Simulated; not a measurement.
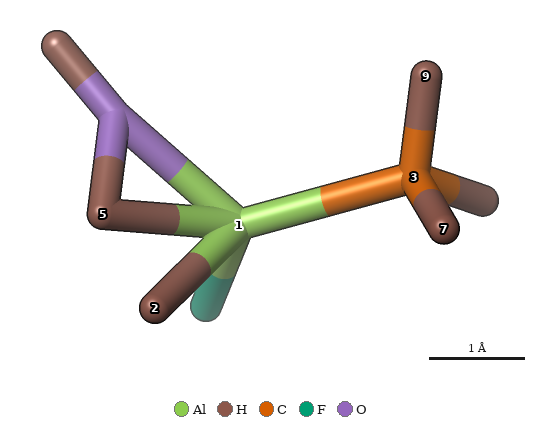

Fig. 1: The input geometry (stick view, seen at a tilt; atoms are numbered from 1 in the order of the input). Sticks mark near contacts. Bond lengths as drawn: Al–C 1.98 Å, Al–F 1.66 Å, Al–H 1.72 to 1.73 Å, Al–O 1.76 Å, C–H 1.09 Å and H–O 0.96 to 1.25 Å.

## Geometry relaxation, with input and output: CH₆AlFO

- system: CH₆AlFO
- method: RKS PBE0-D4/def2-SVP

The input holds or restrains some coordinates. Forces given for the steps count only the free coordinates. Figures and captions count atoms from 1; the log counts them from 0 in places.

### Log
```
Functional definition: PBE0
  name "PBE0"
  cite "Adamo & Barone, J. Chem. Phys. 110, 6158 (1999) doi:10.1063/1.478522"
  cite "Perdew, Burke & Ernzerhof, Phys. Rev. Lett. 77, 3865 (1996) doi:10.1103/PhysRevLett.77.3865"
  parent pbe
  parameter a = 0.25
  parameter kappa = 0.804
  parameter beta = 0.06672455060314922
  exchange = (1 - a)*pbe_x(kappa = kappa, mu = beta*pi^2/3) + a*exact_x
  correlation = pbe_c(beta = beta)
936 factors; integrals over basis functions are off by at most 3.7e-4 eV
mean field evaluation 1: about -12472.9174 eV, gradient 6.7e1 eV
mean field evaluation 2: about -12466.1757 eV, gradient 9.0e1 eV
mean field evaluation 4: about -12481.5890 eV, gradient 3.0e0 eV
mean field evaluation 8: about -12481.6266 eV, gradient 1.8e-1 eV
mean field -12481.62664749 eV, -458.6913189450 hartree, gradient 2.7e-5 eV, S^2 0.000000; 0 other end points of the search recorded, 0 dependent functions left out
the calculation of the forces begins
reference -12481.62667765 eV, -458.6913200533 hartree; 21, 21 occupied and 69, 69 virtual orbitals, 936 factors
relax step   1: F+E_penalty+E_count = -12481.74673197 eV  Δ(F+E_penalty+E_count) = +0.000e0 eV  max|allowed force component| = 6.665e-1 eV/Å  Δτ_max = 0.0000 Å  (25 SCF iters, accepted)
  distance Al 0 - O 5 held at 1.757312 Å   reaction = -1.1903e0 eV/Å
  distance H 1 - H 4 held at 1.161625 Å   reaction = +9.6356e-1 eV/Å
  distance Al 0 - H 1 held at 1.730598 Å   reaction = -5.1471e-1 eV/Å
  distance H 4 - O 5 held at 1.251149 Å   reaction = +6.3176e-1 eV/Å
these checks for a lower state are left out or cut short: starts, cluster_reference, orbital_swaps, neighbouring_geometries, increment
936 factors; integrals over basis functions are off by at most 4.1e-4 eV
mean field evaluation 16: about -12481.6658 eV, gradient 3.9e0 eV
mean field -12481.71453766 eV, -458.6945488489 hartree, gradient 6.3e-6 eV, S^2 0.000000; 0 other end points of the search recorded, 0 dependent functions left out
[... from here on the field's lines of each further geometry are left out, up to the last ...]
relax step   2: F+E_penalty+E_count = -12481.83520896 eV  Δ(F+E_penalty+E_count) = -8.848e-2 eV  max|allowed force component| = 2.267e-1 eV/Å  Δτ_max = 0.0992 Å  (27 SCF iters, accepted)
relax step   3: F+E_penalty+E_count = -12481.84585083 eV  Δ(F+E_penalty+E_count) = -1.064e-2 eV  max|allowed force component| = 2.015e-1 eV/Å  Δτ_max = 0.0557 Å  (29 SCF iters, accepted)
relax step   4: F+E_penalty+E_count = -12481.85099142 eV  Δ(F+E_penalty+E_count) = -5.141e-3 eV  max|allowed force component| = 1.488e-1 eV/Å  Δτ_max = 0.0238 Å  (27 SCF iters, accepted)
relax step   5: F+E_penalty+E_count = -12481.86238452 eV  Δ(F+E_penalty+E_count) = -1.139e-2 eV  max|allowed force component| = 1.133e-1 eV/Å  Δτ_max = 0.0545 Å  (28 SCF iters, accepted)
relax step   6: F+E_penalty+E_count = -12481.86791627 eV  Δ(F+E_penalty+E_count) = -5.532e-3 eV  max|allowed force component| = 6.793e-1 eV/Å  Δτ_max = 0.0674 Å  (27 SCF iters, accepted)
relax step   7: F+E_penalty+E_count = -12481.87903884 eV  Δ(F+E_penalty+E_count) = -1.112e-2 eV  max|allowed force component| = 5.227e-1 eV/Å  Δτ_max = 0.0848 Å  (28 SCF iters, accepted)
relax step   8: F+E_penalty+E_count = -12481.91569215 eV  Δ(F+E_penalty+E_count) = -3.665e-2 eV  max|allowed force component| = 2.680e-1 eV/Å  Δτ_max = 0.2000 Å  (26 SCF iters, accepted)
relax step   9: F+E_penalty+E_count = -12481.92320932 eV  Δ(F+E_penalty+E_count) = -7.517e-3 eV  max|allowed force component| = 3.427e-2 eV/Å  Δτ_max = 0.0842 Å  (26 SCF iters, accepted)
relax step  10: F+E_penalty+E_count = -12481.92377468 eV  Δ(F+E_penalty+E_count) = -5.654e-4 eV  max|allowed force component| = 1.738e-1 eV/Å  Δτ_max = 0.0498 Å  (26 SCF iters, accepted)
relax step  11: F+E_penalty+E_count = -12481.92445590 eV  Δ(F+E_penalty+E_count) = -6.812e-4 eV  max|allowed force component| = 6.416e-2 eV/Å  Δτ_max = 0.0136 Å  (29 SCF iters, accepted)
relax step  12: F+E_penalty+E_count = -12481.92500148 eV  Δ(F+E_penalty+E_count) = -5.456e-4 eV  max|allowed force component| = 1.277e-2 eV/Å  Δτ_max = 0.0367 Å  (26 SCF iters, accepted)
relax step  13: F+E_penalty+E_count = -12481.91112861 eV  Δ(F+E_penalty+E_count) = +1.387e-2 eV  max|allowed force component| = 4.673e-1 eV/Å  Δτ_max = 0.1951 Å  (25 SCF iters, rejected (line search))
the calculation of the forces begins
reference -12481.80409406 eV, -458.6978399861 hartree; 21, 21 occupied and 69, 69 virtual orbitals, 936 factors
relax step  14: F+E_penalty+E_count = -12481.92534562 eV  Δ(F+E_penalty+E_count) = -3.441e-4 eV  max|allowed force component| = 1.738e-2 eV/Å  Δτ_max = 0.0257 Å  (27 SCF iters, accepted)
```

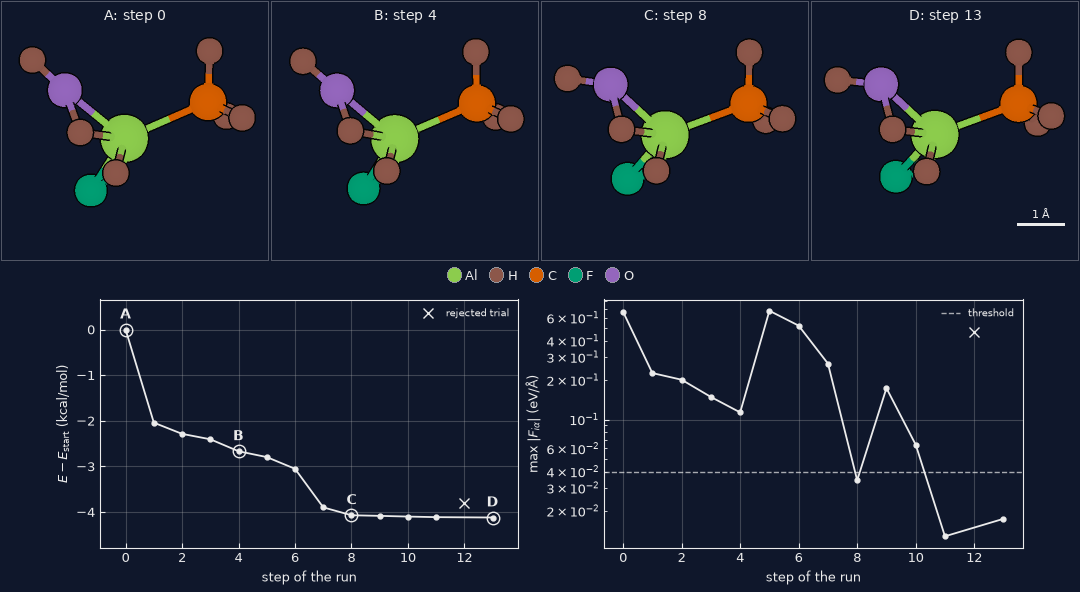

Fig. 2: Frames of the restrained relaxation (ball-and-stick view, seen at a tilt) above the curves, on which the letters mark them (the first geometry is step 0 here and step 1 in the log).

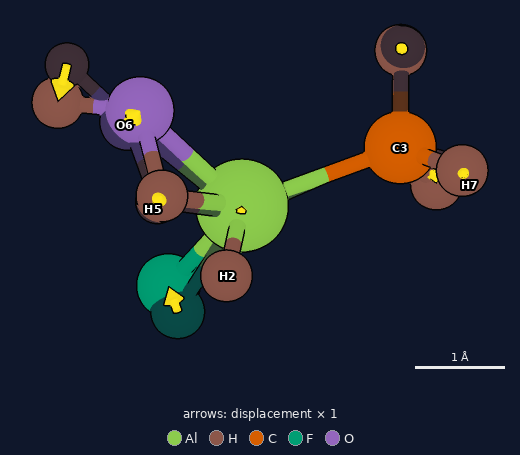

Fig. 3: Start (faint) and end (solid) with the displacements as yellow arrows, at true length (ball-and-stick view, seen at a tilt). The two geometries are laid on each other by the best rigid fit. H10 moves most after the best rigid fit: 0.48 Å. Largest moves by element: H 0.48 Å, F 0.34 Å, O 0.25 Å, Al 0.09 Å, C 0.04 Å. Among the contacts that change: Al1–H5 1.724 → 1.791 Å, Al1–C3 1.979 → 1.938 Å, Al1–F4 1.659 → 1.679 Å, O6–H10 0.955 → 0.965 Å. Among the angles that change: Al1–O6–H10 165.6° → 125.5°, H5–O6–H10 126.7° → 114.3°, H2–Al1–F4 102.1° → 107.7°. Over 13 geometry steps the energy falls by 4.12 kcal/mol. The largest force component goes from 0.67 to 0.017 eV/Å. The line search rejected the trial step at point 12 (counted from 0) and went back. (Atoms are counted from 1 in the order of the input.)

```
  distance Al 0 - O 5 held at 1.757312 Å   reaction = -1.9177e0 eV/Å
  distance H 1 - H 4 held at 1.161625 Å   reaction = +7.0956e-1 eV/Å
  distance Al 0 - H 1 held at 1.730598 Å   reaction = -3.7603e-1 eV/Å
  distance H 4 - O 5 held at 1.251149 Å   reaction = +6.9134e-1 eV/Å
936 factors; integrals over basis functions are off by at most 4.4e-4 eV
mean field -12481.80406449 eV, -458.6978388992 hartree, gradient 8.0e-6 eV, S^2 0.000000; 1 other end points of the search recorded, 0 dependent functions left out
the calculation of the forces begins
reference -12481.80409406 eV, -458.6978399861 hartree; 21, 21 occupied and 69, 69 virtual orbitals, 936 factors
Total energy: -12481.92537519 eV, -458.7022969855 hartree
Atom 0 at    -0.468376     0.084843    -0.184289 Å, force    -1.045783    -0.106219     1.726478 eV/Å
Atom 1 at    -0.205204     1.732909    -0.642099 Å, force     0.329796    -0.037980    -0.619879 eV/Å
Atom 2 at     0.371555    -0.419174     1.488419 Å, force    -0.002851     0.002610    -0.009766 eV/Å
Atom 3 at    -2.080020    -0.277734    -0.486020 Å, force     0.006910    -0.002903     0.002328 eV/Å
Atom 4 at     0.240436     1.080268    -1.493473 Å, force    -0.172206    -0.277399     0.417386 eV/Å
Atom 5 at     0.427118    -0.142874    -1.679074 Å, force     0.880598     0.427575    -1.521711 eV/Å
Atom 6 at     0.880803     0.433541     1.965189 Å, force     0.011147     0.016405     0.002825 eV/Å
Atom 7 at    -0.360503    -0.812717     2.210526 Å, force    -0.016251    -0.005178     0.013867 eV/Å
Atom 8 at     1.132566    -1.200479     1.327252 Å, force     0.009665    -0.017381    -0.003673 eV/Å
Atom 9 at     0.061525    -0.478583    -2.506430 Å, force    -0.001025     0.000470    -0.007856 eV/Å
Dipole moment:     0.341874    -0.012063    -0.398911 e Å
```

### Trajectory as extended XYZ (Å, eV, eV/Å), 10 of the 14 frames kept, from step=1 to step=14
```
10
Properties=species:S:1:pos:R:3:forces:R:3 step=1 energy=-12481.74673
Al   -0.5484    0.1242   -0.1733   -0.1333  -0.5497   1.8512
H    -0.2225    1.7550   -0.6521    0.4400  -0.5275  -0.8584
C     0.3945   -0.4479    1.4702   -0.4305   0.1581  -0.4381
F    -2.1935    0.0278   -0.3678   -0.5319  -0.1768   0.1847
H     0.1043    1.0221   -1.4920    0.1865   0.4793  -0.0920
O     0.1901   -0.2024   -1.7341    0.4799   0.6628  -0.6074
H     0.8166    0.4040    2.0110    0.0851   0.3432   0.0791
H    -0.2846   -0.9411    2.1719   -0.2467  -0.1412   0.1488
H     1.2260   -1.1382    1.3033    0.1960  -0.1966  -0.2295
H     0.5174   -0.6035   -2.5371   -0.0451  -0.0514  -0.0383
10
Properties=species:S:1:pos:R:3:forces:R:3 step=2 energy=-12481.83521
Al   -0.5493    0.1253   -0.1583   -0.4617  -0.2614   1.3964
H    -0.1743    1.7415   -0.6505    0.2822  -0.2294  -0.7679
C     0.3741   -0.4407    1.4663   -0.1326   0.0563  -0.1213
F    -2.2027   -0.0487   -0.3053   -0.2267  -0.0435   0.0804
H     0.1487    1.0536   -1.5290   -0.0613  -0.1754   0.4200
O     0.1914   -0.1819   -1.7220    0.6442   0.7850  -1.0233
H     0.8103    0.4239    1.9909    0.0336   0.0439   0.0138
H    -0.3088   -0.9350    2.1742   -0.0335  -0.0232   0.0078
H     1.1979   -1.1400    1.2552    0.0377  -0.0239  -0.0288
H     0.5126   -0.5981   -2.5214   -0.0820  -0.1283   0.0230
10
Properties=species:S:1:pos:R:3:forces:R:3 step=4 energy=-12481.85099
Al   -0.5549    0.1268   -0.1565   -0.7593  -0.1499   1.2094
H    -0.1717    1.7391   -0.6551    0.3128  -0.1073  -0.7171
C     0.3647   -0.4339    1.4554    0.0467  -0.0183   0.0515
F    -2.2168   -0.0842   -0.2636    0.0612   0.0259  -0.0018
H     0.1946    1.0737   -1.5339   -0.2807  -0.3907   0.5641
O     0.2055   -0.1644   -1.7138    0.7316   0.7412  -1.1826
H     0.8107    0.4266    1.9833   -0.0144  -0.0274  -0.0077
H    -0.3209   -0.9336    2.1590    0.0217   0.0094  -0.0019
H     1.1869   -1.1354    1.2319   -0.0189   0.0157   0.0156
H     0.5017   -0.6146   -2.5066   -0.1007  -0.0986   0.0704
10
Properties=species:S:1:pos:R:3:forces:R:3 step=5 energy=-12481.86239
Al   -0.5544    0.1226   -0.1611   -0.6988  -0.1222   1.2412
H    -0.1753    1.7400   -0.6460    0.3512  -0.0916  -0.7580
C     0.3627   -0.4353    1.4556    0.0193  -0.0218   0.0332
F    -2.2134   -0.0850   -0.2883    0.0086  -0.0031  -0.0055
H     0.2048    1.0899   -1.5304   -0.2970  -0.3598   0.5846
O     0.2364   -0.1484   -1.7069    0.7105   0.6176  -1.1027
H     0.8028    0.4285    1.9818   -0.0065  -0.0021  -0.0015
H    -0.3113   -0.9423    2.1645   -0.0012   0.0054  -0.0067
H     1.1918   -1.1270    1.2295   -0.0034   0.0013   0.0064
H     0.4558   -0.6429   -2.4988   -0.0828  -0.0236   0.0088
10
Properties=species:S:1:pos:R:3:forces:R:3 step=7 energy=-12481.87904
Al   -0.5256    0.1139   -0.1715   -0.6727  -0.0994   1.4577
H    -0.1821    1.7458   -0.6336    0.3776  -0.0770  -0.7978
C     0.3657   -0.4338    1.4688   -0.0492   0.0289  -0.0475
F    -2.1729   -0.1264   -0.3566   -0.0634  -0.0405  -0.0215
H     0.2080    1.1109   -1.5247   -0.2798  -0.2639   0.5518
O     0.3218   -0.1237   -1.6926    0.7512  -0.0039  -1.6733
H     0.8092    0.4294    1.9923   -0.0004   0.0098  -0.0105
H    -0.3218   -0.9257    2.1742   -0.0087  -0.0197   0.0059
H     1.1890   -1.1345    1.2534    0.0138  -0.0240   0.0125
H     0.3086   -0.6559   -2.5096   -0.0684   0.4897   0.5227
10
Properties=species:S:1:pos:R:3:forces:R:3 step=8 energy=-12481.91569
Al   -0.4784    0.1082   -0.1718   -1.0402  -0.0871   1.5146
H    -0.1810    1.7422   -0.6580    0.3419  -0.0532  -0.6427
C     0.3690   -0.4263    1.4870    0.0861  -0.0164   0.0815
F    -2.1128   -0.1863   -0.4289    0.0392  -0.0125   0.0292
H     0.2227    1.0815   -1.5240   -0.1845  -0.3272   0.4905
O     0.3812   -0.1494   -1.6828    0.8298   0.3263  -1.6727
H     0.8141    0.4329    2.0170   -0.0257   0.0032  -0.0191
H    -0.3415   -0.9047    2.1806   -0.0119   0.0144  -0.0236
H     1.1894   -1.1434    1.3091   -0.0337   0.0118  -0.0257
H     0.1372   -0.5547   -2.5282   -0.0010   0.1407   0.2680
10
Properties=species:S:1:pos:R:3:forces:R:3 step=10 energy=-12481.92377
Al   -0.4606    0.0926   -0.1817   -1.0491  -0.0812   1.7369
H    -0.1814    1.7338   -0.6545    0.3410  -0.0515  -0.6066
C     0.3746   -0.4206    1.4922   -0.0286   0.0103  -0.0108
F    -2.0786   -0.2401   -0.4841   -0.0065  -0.0136   0.0228
H     0.2504    1.0670   -1.5020   -0.1665  -0.2685   0.4035
O     0.4186   -0.1596   -1.6822    0.8073   0.3396  -1.7173
H     0.8259    0.4437    2.0059    0.0125   0.0056  -0.0040
H    -0.3550   -0.8697    2.1853    0.0131  -0.0087  -0.0049
H     1.1789   -1.1568    1.3258   -0.0078  -0.0005   0.0066
H     0.0272   -0.4904   -2.5046    0.0845   0.0686   0.1738
10
Properties=species:S:1:pos:R:3:forces:R:3 step=11 energy=-12481.92446
Al   -0.4666    0.0940   -0.1829   -1.0320  -0.1034   1.7504
H    -0.1731    1.7346   -0.6491    0.3014  -0.0489  -0.6245
C     0.3706   -0.4188    1.4895   -0.0006  -0.0052   0.0028
F    -2.0848   -0.2470   -0.4752    0.0059   0.0093  -0.0001
H     0.2481    1.0695   -1.5033   -0.1403  -0.2815   0.4292
O     0.4169   -0.1574   -1.6810    0.8344   0.3930  -1.6151
H     0.8291    0.4450    1.9982   -0.0004  -0.0015   0.0034
H    -0.3529   -0.8694    2.1877   -0.0027   0.0145  -0.0023
H     1.1722   -1.1575    1.3215    0.0044   0.0013  -0.0081
H     0.0405   -0.4930   -2.5054    0.0298   0.0225   0.0642
10
Properties=species:S:1:pos:R:3:forces:R:3 step=13 energy=-12481.91113 accepted=F
Al   -0.4717    0.0645   -0.1882   -1.1417  -0.1710   1.6743
H    -0.2866    1.7295   -0.6223    0.3732  -0.0230  -0.6085
C     0.3745   -0.4192    1.4854    0.1965  -0.1414   0.4539
F    -2.0626   -0.3660   -0.5228    0.0776  -0.0012   0.0270
H     0.2138    1.1087   -1.4670   -0.2058  -0.2586   0.3659
O     0.4563   -0.1017   -1.6712    0.9199   0.4835  -1.4115
H     1.0227    0.4056    1.8770   -0.3049  -0.4466  -0.1821
H    -0.3850   -0.6596    2.2734    0.4578   0.0958  -0.3976
H     1.0267   -1.3207    1.3406   -0.3521   0.4673   0.1499
H     0.1117   -0.4410   -2.5047   -0.0204  -0.0048  -0.0712
10
Properties=species:S:1:pos:R:3:forces:R:3 step=14 energy=-12481.92535
Al   -0.4684    0.0848   -0.1843   -1.0458  -0.1062   1.7265
H    -0.2052    1.7329   -0.6421    0.3298  -0.0380  -0.6199
C     0.3716   -0.4192    1.4884   -0.0029   0.0026  -0.0098
F    -2.0800   -0.2777   -0.4860    0.0069  -0.0029   0.0023
H     0.2404    1.0803   -1.4935   -0.1722  -0.2774   0.4174
O     0.4271   -0.1429   -1.6791    0.8806   0.4276  -1.5217
H     0.8808    0.4335    1.9652    0.0111   0.0164   0.0028
H    -0.3605   -0.8127    2.2105   -0.0163  -0.0052   0.0139
H     1.1326   -1.2005    1.3273    0.0097  -0.0174  -0.0037
H     0.0615   -0.4786   -2.5064   -0.0010   0.0005  -0.0079
```

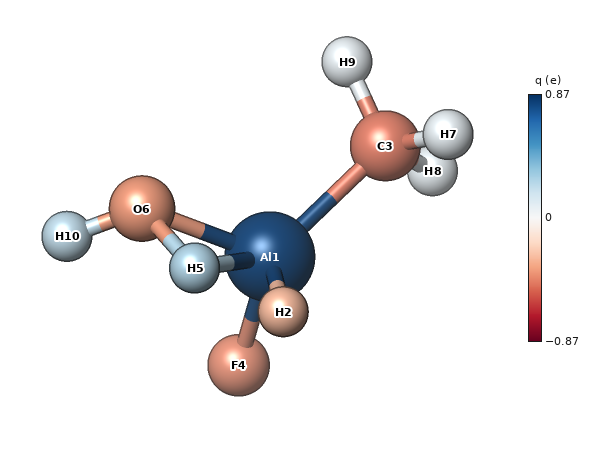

Fig. 4: Mulliken charges, as the colour of each atom (ball-and-stick view, seen at a tilt; atoms are numbered from 1 in the order of the input). By element: Al +0.83, H −0.27 to +0.26, C −0.46, F −0.42 and O −0.38 e.

This output came from the following input.

### Input
```yaml
crystal:
  periodic: [false, false, false]
  atoms:
    - {symbol: Al, position_ang: [-0.548400, 0.124200, -0.173300]}
    - {symbol: H, position_ang: [-0.222500, 1.755000, -0.652100]}
    - {symbol: C, position_ang: [0.394500, -0.447900, 1.470200]}
    - {symbol: F, position_ang: [-2.193500, 0.027800, -0.367800]}
    - {symbol: H, position_ang: [0.104300, 1.022100, -1.492000]}
    - {symbol: O, position_ang: [0.190100, -0.202400, -1.734100]}
    - {symbol: H, position_ang: [0.816600, 0.404000, 2.011000]}
    - {symbol: H, position_ang: [-0.284600, -0.941100, 2.171900]}
    - {symbol: H, position_ang: [1.226000, -1.138200, 1.303300]}
    - {symbol: H, position_ang: [0.517400, -0.603500, -2.537100]}
basis:
  gaussian: {orbitals: def2-SVP}
hamiltonian: {xc: pbe0, dispersion: d4}
relax: {f_tol: 0.04, max_steps: 150, escape_saddle: false, constraints: [{distance: [0, 5]}, {distance: [1, 4]}, {distance: [0, 1]}, {distance: [4, 5]}]}
```

Launch command:
```bash
dft run in.yaml --threads 4 --pin off --events-out ev --progress --plain --max-ram 9574MiB
```

### Summary

- outcome: converged under the restraints of the input
- total energy: −12481.9254 eV
- mean-field energy: −12481.8041 eV
- dispersion energy: −0.1213 eV
- SCF solution under orbital rotations: stable
- largest force (length of the vector) at the end, held atoms and coordinates included: 2.021 eV/Å
- dipole moment: 2.52 D
- hardware: 4 threads of Intel Xeon, 15 GiB of memory available, shared host
- wall time: 17 s (CPU time 54 s)
- peak memory: 0.19 GiB
